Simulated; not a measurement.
# Si3N4 (P6_3/m): V_N (site 1), q = +1

One charge state (+1) of a vacancy in Si3N4 (P6_3/m), run in a cell of 126 host atoms with 1 N taken out.

Method: plane-wave PAW DFT, PBEsol; relaxation and single points of a defect supercell at fixed charge in a uniform background.

## Step 1: Set-up

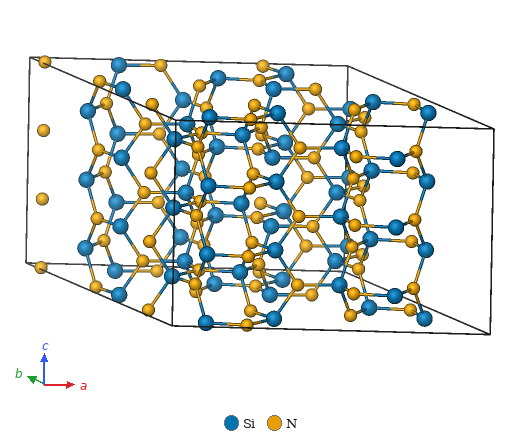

The cell as given, slightly off an axis (silicon blue, nitrogen orange). Bonds to atoms that aren't drawn are left out. Some periodic images of atoms are drawn too.

The cell holds 125 atoms: 54 Si and 71 N. Its edges and angles: a = 13.206 Å, b = 13.206 Å, c = 8.731 Å, α = 90.0°, β = 90.0°, γ = 120.0°. It derives from Si3N4 (space group P6_3/m). Nearest the centre at fractional (0.576, 0.453, 0.583): Si100 at 1.74 Å, Si59 at 1.74 Å, Si56 at 1.74 Å, N62 at 2.78 Å, N122 at 2.82 Å, N81 at 2.82 Å, N115 at 2.82 Å, N74 at 2.82 Å. The cell carries charge +1.

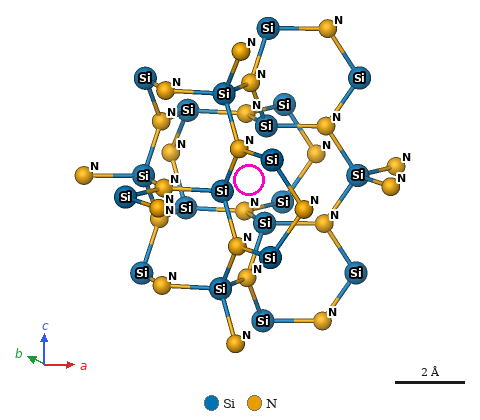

The atoms within 5 Å of the centre. A ring marks the centre wherever it is empty.

Known beforehand: the electronic dielectric constant, (4.29, 4.29, 4.37), and the static one, (8.29, 8.29, 8.25), from a response run on this crystal (DFPT, PBEsol) at that run's own cell.

The cell's shortest repeat is 8.7 Å.

## Step 2: Geometry, PBEsol

Each atom starts 0.05 Å or so off its site in a random direction: a symmetric start keeps its symmetry, and would miss off-centre moves and Jahn–Teller distortions. Forces are taken at one point at (¼, ¼, ¼). The cell holds 1 electron fewer than the neutral one, with a uniform background that keeps it neutral on the whole.

qp1.relax/input.yaml reads:

```yaml
crystal:
  lattice:
    - [11.43668588, 6.60297367, 0.0]
    - [-11.43668588, 6.60297367, 0.0]
    - [0.0, 0.0, 8.73076733]
  atoms:
    - { symbol: Si, position: [0.01950046, 0.80655545, 0.25] }
    - { symbol: Si, position: [0.3528338, 0.47322211, 0.25] }
    - { symbol: Si, position: [0.68616713, 0.13988878, 0.25] }
    - { symbol: Si, position: [0.21294502, 0.01950046, 0.08333333] }
    - { symbol: Si, position: [0.54627835, 0.68616713, 0.08333333] }
    - { symbol: Si, position: [0.87961168, 0.3528338, 0.08333333] }
    - { symbol: Si, position: [0.13988878, 0.45372165, 0.08333333] }
    - { symbol: Si, position: [0.47322211, 0.12038832, 0.08333333] }
    - { symbol: Si, position: [0.80655545, 0.78705498, 0.08333333] }
    - { symbol: Si, position: [0.19344455, 0.21294502, 0.25] }
    - { symbol: Si, position: [0.52677789, 0.87961168, 0.25] }
    - { symbol: Si, position: [0.86011122, 0.54627835, 0.25] }
    - { symbol: Si, position: [0.12038832, 0.6471662, 0.25] }
    - { symbol: Si, position: [0.45372165, 0.31383287, 0.25] }
    - { symbol: Si, position: [0.78705498, 0.98049954, 0.25] }
    - { symbol: Si, position: [0.31383287, 0.86011122, 0.08333333] }
    - { symbol: Si, position: [0.6471662, 0.52677789, 0.08333333] }
    - { symbol: Si, position: [0.98049954, 0.19344455, 0.08333333] }
    - { symbol: "N", position: [0.0, 0.66666667, 0.25] }
    - { symbol: "N", position: [0.33333333, 0.33333333, 0.25] }
    - { symbol: "N", position: [0.66666667, 0.0, 0.25] }
    - { symbol: "N", position: [0.0, 0.33333333, 0.08333333] }
    - { symbol: "N", position: [0.33333333, 0.0, 0.08333333] }
    - { symbol: "N", position: [0.66666667, 0.66666667, 0.08333333] }
    - { symbol: "N", position: [0.21345843, 0.45653274, 0.25] }
    - { symbol: "N", position: [0.54679176, 0.12319941, 0.25] }
    - { symbol: "N", position: [0.8801251, 0.78986608, 0.25] }
    - { symbol: "N", position: [0.09025902, 0.8801251, 0.08333333] }
    - { symbol: "N", position: [0.42359235, 0.54679176, 0.08333333] }
    - { symbol: "N", position: [0.75692569, 0.21345843, 0.08333333] }
    - { symbol: "N", position: [0.12319941, 0.57640765, 0.08333333] }
    - { symbol: "N", position: [0.45653274, 0.24307431, 0.08333333] }
    - { symbol: "N", position: [0.78986608, 0.90974098, 0.08333333] }
    - { symbol: "N", position: [0.21013392, 0.09025902, 0.25] }
    - { symbol: "N", position: [0.54346726, 0.75692569, 0.25] }
    - { symbol: "N", position: [0.87680059, 0.42359235, 0.25] }
    - { symbol: "N", position: [0.1198749, 0.21013392, 0.08333333] }
    - { symbol: "N", position: [0.45320824, 0.87680059, 0.08333333] }
    - { symbol: "N", position: [0.78654157, 0.54346726, 0.08333333] }
    - { symbol: "N", position: [0.24307431, 0.78654157, 0.25] }
    - { symbol: "N", position: [0.57640765, 0.45320824, 0.25] }
    - { symbol: "N", position: [0.90974098, 0.1198749, 0.25] }
    - { symbol: Si, position: [0.01950046, 0.80655545, 0.58333333] }
    - { symbol: Si, position: [0.3528338, 0.47322211, 0.58333333] }
    - { symbol: Si, position: [0.68616713, 0.13988878, 0.58333333] }
    - { symbol: Si, position: [0.21294502, 0.01950046, 0.41666667] }
    - { symbol: Si, position: [0.54627835, 0.68616713, 0.41666667] }
    - { symbol: Si, position: [0.87961168, 0.3528338, 0.41666667] }
    - { symbol: Si, position: [0.13988878, 0.45372165, 0.41666667] }
    - { symbol: Si, position: [0.47322211, 0.12038832, 0.41666667] }
    - { symbol: Si, position: [0.80655545, 0.78705498, 0.41666667] }
    - { symbol: Si, position: [0.19344455, 0.21294502, 0.58333333] }
    - { symbol: Si, position: [0.52677789, 0.87961168, 0.58333333] }
    - { symbol: Si, position: [0.86011122, 0.54627835, 0.58333333] }
    - { symbol: Si, position: [0.12038832, 0.6471662, 0.58333333] }
    - { symbol: Si, position: [0.45372165, 0.31383287, 0.58333333] }
    - { symbol: Si, position: [0.78705498, 0.98049954, 0.58333333] }
    - { symbol: Si, position: [0.31383287, 0.86011122, 0.41666667] }
    - { symbol: Si, position: [0.6471662, 0.52677789, 0.41666667] }
    - { symbol: Si, position: [0.98049954, 0.19344455, 0.41666667] }
    - { symbol: "N", position: [0.0, 0.66666667, 0.58333333] }
    - { symbol: "N", position: [0.33333333, 0.33333333, 0.58333333] }
    - { symbol: "N", position: [0.66666667, 0.0, 0.58333333] }
    - { symbol: "N", position: [0.0, 0.33333333, 0.41666667] }
    - { symbol: "N", position: [0.33333333, 0.0, 0.41666667] }
    - { symbol: "N", position: [0.66666667, 0.66666667, 0.41666667] }
    - { symbol: "N", position: [0.21345843, 0.45653274, 0.58333333] }
    - { symbol: "N", position: [0.54679176, 0.12319941, 0.58333333] }
    - { symbol: "N", position: [0.8801251, 0.78986608, 0.58333333] }
    - { symbol: "N", position: [0.09025902, 0.8801251, 0.41666667] }
    - { symbol: "N", position: [0.42359235, 0.54679176, 0.41666667] }
    - { symbol: "N", position: [0.75692569, 0.21345843, 0.41666667] }
    - { symbol: "N", position: [0.12319941, 0.57640765, 0.41666667] }
    - { symbol: "N", position: [0.45653274, 0.24307431, 0.41666667] }
    - { symbol: "N", position: [0.78986608, 0.90974098, 0.41666667] }
    - { symbol: "N", position: [0.21013392, 0.09025902, 0.58333333] }
    - { symbol: "N", position: [0.54346726, 0.75692569, 0.58333333] }
    - { symbol: "N", position: [0.87680059, 0.42359235, 0.58333333] }
    - { symbol: "N", position: [0.1198749, 0.21013392, 0.41666667] }
    - { symbol: "N", position: [0.45320824, 0.87680059, 0.41666667] }
    - { symbol: "N", position: [0.78654157, 0.54346726, 0.41666667] }
    - { symbol: "N", position: [0.24307431, 0.78654157, 0.58333333] }
    - { symbol: "N", position: [0.90974098, 0.1198749, 0.58333333] }
    - { symbol: Si, position: [0.01950046, 0.80655545, 0.91666667] }
    - { symbol: Si, position: [0.3528338, 0.47322211, 0.91666667] }
    - { symbol: Si, position: [0.68616713, 0.13988878, 0.91666667] }
    - { symbol: Si, position: [0.21294502, 0.01950046, 0.75] }
    - { symbol: Si, position: [0.54627835, 0.68616713, 0.75] }
    - { symbol: Si, position: [0.87961168, 0.3528338, 0.75] }
    - { symbol: Si, position: [0.13988878, 0.45372165, 0.75] }
    - { symbol: Si, position: [0.47322211, 0.12038832, 0.75] }
    - { symbol: Si, position: [0.80655545, 0.78705498, 0.75] }
    - { symbol: Si, position: [0.19344455, 0.21294502, 0.91666667] }
    - { symbol: Si, position: [0.52677789, 0.87961168, 0.91666667] }
    - { symbol: Si, position: [0.86011122, 0.54627835, 0.91666667] }
    - { symbol: Si, position: [0.12038832, 0.6471662, 0.91666667] }
    - { symbol: Si, position: [0.45372165, 0.31383287, 0.91666667] }
    - { symbol: Si, position: [0.78705498, 0.98049954, 0.91666667] }
    - { symbol: Si, position: [0.31383287, 0.86011122, 0.75] }
    - { symbol: Si, position: [0.6471662, 0.52677789, 0.75] }
    - { symbol: Si, position: [0.98049954, 0.19344455, 0.75] }
    - { symbol: "N", position: [0.0, 0.66666667, 0.91666667] }
    - { symbol: "N", position: [0.33333333, 0.33333333, 0.91666667] }
    - { symbol: "N", position: [0.66666667, 0.0, 0.91666667] }
    - { symbol: "N", position: [0.0, 0.33333333, 0.75] }
    - { symbol: "N", position: [0.33333333, 0.0, 0.75] }
    - { symbol: "N", position: [0.66666667, 0.66666667, 0.75] }
    - { symbol: "N", position: [0.21345843, 0.45653274, 0.91666667] }
    - { symbol: "N", position: [0.54679176, 0.12319941, 0.91666667] }
    - { symbol: "N", position: [0.8801251, 0.78986608, 0.91666667] }
    - { symbol: "N", position: [0.09025902, 0.8801251, 0.75] }
    - { symbol: "N", position: [0.42359235, 0.54679176, 0.75] }
    - { symbol: "N", position: [0.75692569, 0.21345843, 0.75] }
    - { symbol: "N", position: [0.12319941, 0.57640765, 0.75] }
    - { symbol: "N", position: [0.45653274, 0.24307431, 0.75] }
    - { symbol: "N", position: [0.78986608, 0.90974098, 0.75] }
    - { symbol: "N", position: [0.21013392, 0.09025902, 0.91666667] }
    - { symbol: "N", position: [0.54346726, 0.75692569, 0.91666667] }
    - { symbol: "N", position: [0.87680059, 0.42359235, 0.91666667] }
    - { symbol: "N", position: [0.1198749, 0.21013392, 0.75] }
    - { symbol: "N", position: [0.45320824, 0.87680059, 0.75] }
    - { symbol: "N", position: [0.78654157, 0.54346726, 0.75] }
    - { symbol: "N", position: [0.24307431, 0.78654157, 0.91666667] }
    - { symbol: "N", position: [0.57640765, 0.45320824, 0.91666667] }
    - { symbol: "N", position: [0.90974098, 0.1198749, 0.91666667] }
  host:
    repeats: [1, 1, 3]
    atoms:
      - { symbol: Si, position: [0.01950046, 0.80655545, 0.75] }
      - { symbol: Si, position: [0.3528338, 0.47322211, 0.75] }
      # ... 40 more atoms of the perfect host
total_charge: 1
basis:
  ecutwfc: 420
  xc_grid: 2
hamiltonian:
  xc: pbesol
  pseudopotentials: { kind: paw, paw: { folder: soft_1 }, xc_functional: pbe }
kpoints:
  mp_grid: { grid: [1, 1, 1], shift: [0.25, 0.25, 0.25] }
scf:
  occupations: { method: fixed }
  max_iter: 80
output:
  forces: true
  charged_corrections:
    epsilon: [4.29, 4.29, 4.37]
    static_epsilon: [8.29, 8.29, 8.25]
    defect_position: [0.576408, 0.453208, 0.583333]
relax:
  f_tol: 0.02
  max_steps: 80
  random_displacement: { amplitude: 0.05, seed: 1796 }
checkpoint:
  write: "../qp1.relax.run"
  compress: false
  write_wavefunctions: true
  write_every: 100000
```

The run is started by

```console
dft run input.yaml --threads 8 --pin off --max-ram 22609MiB --backend cpu --events-out ev --progress --plain --runs-dir out
```

Numbers of over 12 decimals in the logs are rounded to 6 here.

The program printed:

```text
[... repeated set-up lines and file paths are left out, and long positions are rounded to six places ...]
Engine: dft, aarch64-unknown-linux-gnu
Pseudopotentials: kind: paw
Pseudopotential: Si, paw, valence charge 4, recommended cutoff 420 eV (normal), soft_1/Si.paw
Pseudopotential: N, paw, valence charge 5, recommended cutoff 420 eV (normal), soft_1/N.paw
Functional definition: PBEsol
  exchange = pbesol_x
  correlation = pbesol_c
Crystal: 125 atoms, lattice volume = 1318.628 Å³
Basis set: ecut = 420 eV, 25805 PW (Γ), exchange–correlation on 180×180×120 points (8 copies of the dense FFT grid, shifted against one another)
Bands: 410, of which v1, the nominal top of the filled ones, is band 285 counted from 1 (284 counted from 0)
Symmetry: 1 space group operations
k-points: 1
Non-local potential: Si, projectors of the file, l = 0: 2, l = 1: 2, l = 2: 1
Non-local potential: N, projectors of the file, l = 0: 2, l = 1: 2, l = 2: 1
PAW form: soft (Blöchl's): semilocal exchange-correlation on the pseudo side does not see the compensation charge
PAW frozen core: Si, regenerated for the run's functional, and the local potential with it (the file was generated under x = pbe(κ = 0.804, μ = 0.219515), c = pbe(β = 0.066725))
PAW frozen core: N, regenerated for the run's functional, and the local potential with it (the file was generated under x = pbe(κ = 0.804, μ = 0.219515), c = pbe(β = 0.066725))
PAW one-centre angular grid: Si, 110 points (default); XC on 64 Gauss nodes
PAW one-centre angular grid: N, 110 points (default); XC on 64 Gauss nodes
Initial density: superposition of atomic densities (chi_scale 0.1, normalization cell, long waves kept (reshape's long-wave potential 0.17 eV rms))
Initial wavefunctions: pseudopotential atomic-orbital guess
Functional: x = pbesol(κ = 0.804, μ = 0.123457), c = pbesol(β = 0.046)
SCF iter   1: F=—  HF=-60683.565325 eV  |F-HF|=—  |Δ(HF+E_count)|=         —  Δρ=1.49e-1  dr2=3.10e2  ethr=3.10e-3  ⟨swp⟩=6.0  Hψ=1629  notcnv=0  defer=123
preconditioner: auto → Resta (q_TF=auto, 2.372 Å⁻¹)  ε∞=3.5  [insulator: Δε(μ)=3.821 eV  Ē_g=15.306 eV  n_scr=282 (ndim 8)  ℏωp=24.4 eV  f_vac=0.009  ε∞_Penn≈3.5]
SCF iter   2: F=—  HF=-60589.316302 eV  |F-HF|=—  |Δ(HF+E_count)|=    9.42e1  Δρ=4.84e-2  dr2=1.75e1  ethr=3.10e-3  ⟨swp⟩=4.0  Hψ=927  notcnv=0  defer=123
SCF iter   3: F=—  HF=-60586.045531 eV  |F-HF|=—  |Δ(HF+E_count)|=    3.27e0  Δρ=2.39e-2  dr2=4.18e0  ethr=3.08e-3  ⟨swp⟩=1.0  Hψ=291  notcnv=0  defer=123
SCF iter   4: F=—  HF=-60585.417967 eV  |F-HF|=—  |Δ(HF+E_count)|=   6.28e-1  Δρ=2.65e-3  dr2=9.68e-2  ethr=7.33e-4  ⟨swp⟩=3.0  Hψ=577  notcnv=0  defer=123
SCF iter   5: F=—  HF=-60585.439985 eV  |F-HF|=—  |Δ(HF+E_count)|=   2.20e-2  Δρ=1.42e-3  dr2=3.00e-2  ethr=1.70e-5  ⟨swp⟩=3.0  Hψ=580  notcnv=0  defer=123
SCF iter   6: F=—  HF=-60585.449295 eV  |F-HF|=—  |Δ(HF+E_count)|=   9.31e-3  Δρ=3.67e-4  dr2=2.38e-3  ethr=5.27e-6  ⟨swp⟩=3.0  Hψ=571  notcnv=0  defer=123
SCF iter   7: F=—  HF=-60585.450798 eV  |F-HF|=—  |Δ(HF+E_count)|=   1.50e-3  Δρ=1.83e-4  dr2=5.63e-4  ethr=4.18e-7  ⟨swp⟩=2.0  Hψ=654  notcnv=0  defer=123
SCF iter   8: F=—  HF=-60585.451224 eV  |F-HF|=—  |Δ(HF+E_count)|=   4.26e-4  Δρ=8.79e-5  dr2=1.19e-4  ethr=9.88e-8  ⟨swp⟩=2.0  Hψ=576  notcnv=0  defer=123
SCF iter   9: F=-60585.451308 eV  HF=-60585.451300 eV  |F-HF|=7.73e-6  |Δ(HF+E_count)|=   7.57e-5  Δρ=1.89e-5  dr2=6.20e-6  ethr=1.75e-9  ⟨swp⟩=3.0  Hψ=1522  notcnv=0
SCF 1 converged in 9 iterations: F = -60585.451308 eV  dr2 = 6.20e-6
  greatest PAW one-centre occupation: 0.796 electrons in one spin orbital (limit 2), on the N atom at site 67 (counted from 0), in its partial waves of l = 0
relax step   1: F+E_penalty+E_count = -60585.45130779 eV  Δ(F+E_penalty+E_count) = +0.000e0 eV  max|allowed force component| = 2.900e0 eV/Å  Δτ_max = 0.0000 Å  (9 SCF iters, dr2 threshold 1.00e-5 eV, accepted)
[...]
relax step   2: F+E_penalty+E_count = -60588.57249140 eV  Δ(F+E_penalty+E_count) = -3.121e0 eV  max|allowed force component| = 1.717e0 eV/Å  Δτ_max = 0.0528 Å  (5 SCF iters, dr2 threshold 1.00e-4 eV, accepted)
relax step   3: F+E_penalty+E_count = -60590.34731840 eV  Δ(F+E_penalty+E_count) = -1.775e0 eV  max|allowed force component| = 1.707e-1 eV/Å  Δτ_max = 0.0579 Å  (5 SCF iters, dr2 threshold 1.00e-4 eV, accepted)
relax step   4: F+E_penalty+E_count = -60590.35259844 eV  Δ(F+E_penalty+E_count) = -5.280e-3 eV  max|allowed force component| = 7.207e-2 eV/Å  Δτ_max = 0.0124 Å  (5 SCF iters, dr2 threshold 1.82e-6 eV, accepted)
relax step   5: F+E_penalty+E_count = -60590.35335391 eV  Δ(F+E_penalty+E_count) = -7.555e-4 eV  max|allowed force component| = 6.216e-2 eV/Å  Δτ_max = 0.0157 Å  (6 SCF iters, accepted)
relax step   6: F+E_penalty+E_count = -60590.35364910 eV  Δ(F+E_penalty+E_count) = -2.952e-4 eV  max|allowed force component| = 4.464e-2 eV/Å  Δτ_max = 0.0057 Å  (5 SCF iters, dr2 threshold 6.89e-7 eV, accepted)
relax step   7: F+E_penalty+E_count = -60590.35391624 eV  Δ(F+E_penalty+E_count) = -2.671e-4 eV  max|allowed force component| = 6.359e-3 eV/Å  Δτ_max = 0.0090 Å  (4 SCF iters, dr2 threshold 1.03e-6 eV, accepted)
[...]
relax step   8: F+E_penalty+E_count = -60590.35391643 eV  Δ(F+E_penalty+E_count) = -1.896e-7 eV  max|allowed force component| = 6.493e-3 eV/Å  Δτ_max = 0.0000 Å  (3 SCF iters, accepted)
NSCF: frozen V_eff on 1 k-points
the band table was solved once a step of the walk had ended and its energy, with any forces and stress, was formed, with the checks that follow a solve (2189 applications of the Hamiltonian). They found nothing against the state; [...]
SCF converged after 3 iterations
Free energy (F): -60590.353916 eV
Harris-Foulkes:  -60590.353916 eV  (|F-HF|=1.23e-8)
Internal energy: -60590.353916 eV  (E = F + TS)
E sigma→0 (E₀):  -60590.353916 eV
Fermi energy:    7.840774 eV
--- Per-component energies (eV) ---
  E_band       = 445.655867
  E_kinetic    = 11791.159891
  E_local      = -18285.164729  (includes V_loc(G=0)·N_el)
  E_nonlocal   = 3632.686461
  E_hartree    = 6459.542354
  E_xc         = -7299.936513
  E_vxc        = -8037.102720  (∫ρ·V_xc dr)
  E_paw        = -35669.208032  (= ΣΔE_a)
  E_vpaw       = -1575.063362  (= ΣTr[D̂ρ^β])
  E_aug_tail   = 0.063570  (compensation charges beyond the density's cutoff)
  E_ewald      = -21223.196213
  E_core_change = 3.699294  (= ΣΔE_core)
  E_smearing   = -0.000000  (= −TS)
  E_closure    = -0.000000  (closes the sum)
  E_deformation_potential = 16.194943  (in the stress; not in F)
  Σ components = -60590.353916   (vs F -60590.353916, Δ=0.00e0)
--- Forces (eV/Å), atoms counted from 1 ---
  atom   1  Si     0.00049009    -0.00219152    -0.00011124
  atom   2  Si     0.00002044     0.00321928     0.00133216
  [... 53 atoms left out ...]
  atom  56  Si     0.00462986     0.00177984    -0.00067927
  [... 2 atoms left out ...]
  atom  59  Si    -0.00248456     0.00164433     0.00262487
  [... 2 atoms left out ...]
  atom  62  N      0.00071916     0.00147692     0.00032313
  [... 3 atoms left out ...]
  atom  66  N     -0.00357793     0.00040616    -0.00247338
  [... 7 atoms left out ...]
  atom  74  N     -0.00126237    -0.00217506    -0.00272034
  [... 6 atoms left out ...]
  atom  81  N      0.00152943     0.00013866    -0.00266539
  [... 18 atoms left out ...]
  atom 100  Si    -0.00224941     0.00307526    -0.00168800
  [... 6 atoms left out ...]
  atom 107  N     -0.00315324    -0.00002531     0.00249466
  [... 7 atoms left out ...]
  atom 115  N     -0.00143368    -0.00255290     0.00349437
  [... 6 atoms left out ...]
  atom 122  N      0.00140876     0.00029219     0.00269206
  [... 3 atoms left out ...]
  max |Σ_I F_I| component: 1.16e-4 eV/Å
--- Charged-cell corrections in eV (Makov–Payne, q = +1.000 e, ε = [8.290, 8.290, 8.250]) ---
  F (periodic)     = -60590.353916  (uncorrected; the corrections below are reported, never added to it)
  E_corr1          = +0.218289  (monopole, q²α_M/2ε̄L, of the cell on which ε is isotropic)
  F Makov-Payne    = -60590.135627  (F + E_corr1; no measured alignment; for a localised charge, not one spread in a band: unchecked)
  no potential alignment in this run, which stands beside a crystal: run the host's input off dft write-host-input, and read the two finished runs by dft place-levels (neither reads a slab, a wire or a sheet, whose cell leaves a vacuum)
--- Band table (eV) ---
  k-point 0: bands = ["-9.8694", "-9.7143", "-9.6695", "-9.2448", [... 402 left out ...] "17.0588", "17.0838", "17.1093", "17.1146"]
--- Relaxed structure (8 steps of the walk, 8 accepted, 0 SCFs on fresh bases) ---
  F+E_penalty+E_count = -60590.35391643 eV   max|allowed force component| = 6.493e-3 eV/Å
  atoms:
    - { symbol: Si, position: [0.018956, 0.806599, 0.250511] }
    - { symbol: Si, position: [0.352857, 0.473225, 0.250170] }
    [... 53 atoms left out ...]
    - { symbol: Si, position: [0.447683, 0.307668, 0.583727] }
    [... 2 atoms left out ...]
    - { symbol: Si, position: [0.646624, 0.527344, 0.418593] }
    [... 2 atoms left out ...]
    - { symbol: N, position: [0.335238, 0.336065, 0.583709] }
    [... 3 atoms left out ...]
    - { symbol: N, position: [0.665605, 0.666148, 0.419298] }
    [... 7 atoms left out ...]
    - { symbol: N, position: [0.461091, 0.246175, 0.417979] }
    [... 6 atoms left out ...]
    - { symbol: N, position: [0.783492, 0.539905, 0.419335] }
    [... 18 atoms left out ...]
    - { symbol: Si, position: [0.646593, 0.527323, 0.748776] }
    [... 6 atoms left out ...]
    - { symbol: N, position: [0.665600, 0.666149, 0.748033] }
    [... 7 atoms left out ...]
    - { symbol: N, position: [0.461157, 0.246206, 0.749454] }
    [... 6 atoms left out ...]
    - { symbol: N, position: [0.783507, 0.539964, 0.748093] }
    [... 3 atoms left out ...]
```

The job ended after 1.9 min (8 threads of Arm Neoverse V2, shared host; peak memory 3.1 GiB; 14 min of CPU time).

(Part 1 of 2 ends here.)

[Logs are printed without paths, hosts, clocks, repeated set-up lines and the standing remarks that a program may print on its own settings, such as how far it seeks lower states.]

[Hosts, paths, dates, database ids (printed as entryN), source tags and the programs' standing remarks are cut or masked in the printed files.]

[A defect's name tells the site on which it was built; relaxed atoms can leave that site.]

[For some hosts the program warned that the k-mesh of the response run may be too coarse for force constants and the static dielectric constant; such warnings are not shown here.]
